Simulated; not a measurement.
# X-ray emission from the valence band of 1T-NbTe₂ monolayer

1T-NbTe₂ monolayer, with a = 3.720 Å in the plane. A PBE calculation by the program (a plane-wave cutoff of 420 eV and 18 × 18 × 1 k-points). Each emission line was made from the density of states around the emitting atom, broadened by 0.2 eV (Gaussian, full width), by the core hole's lifetime and by 0.08 eV more for each eV of depth, for the lifetime of the hole that is left in the band, without transition matrix elements; energies count from the Fermi level, not from the core level.

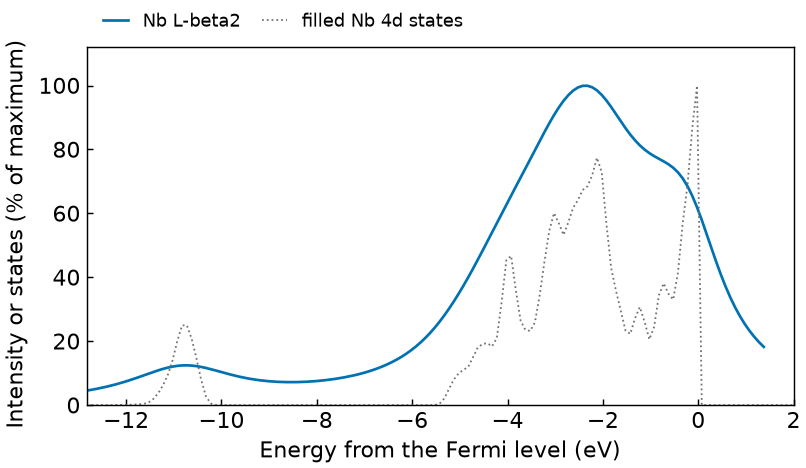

The maximum: Nb L-beta2 at −2.4 eV. Each line shows only some of the states around its own atom: Nb L-beta2 the d states of Nb.

Spin–orbit coupling is left out; with Te it would split and shift some states. The real material distorts into a charge-density wave below some temperature, which this small cell can't hold.

Run time: 8 s on 4 threads of Arm Neoverse V1, shared host (SCF, bands and DOS, PBE, NbTe2, 3 atoms, k-mesh 18×18×1, cutoff 420 eV).
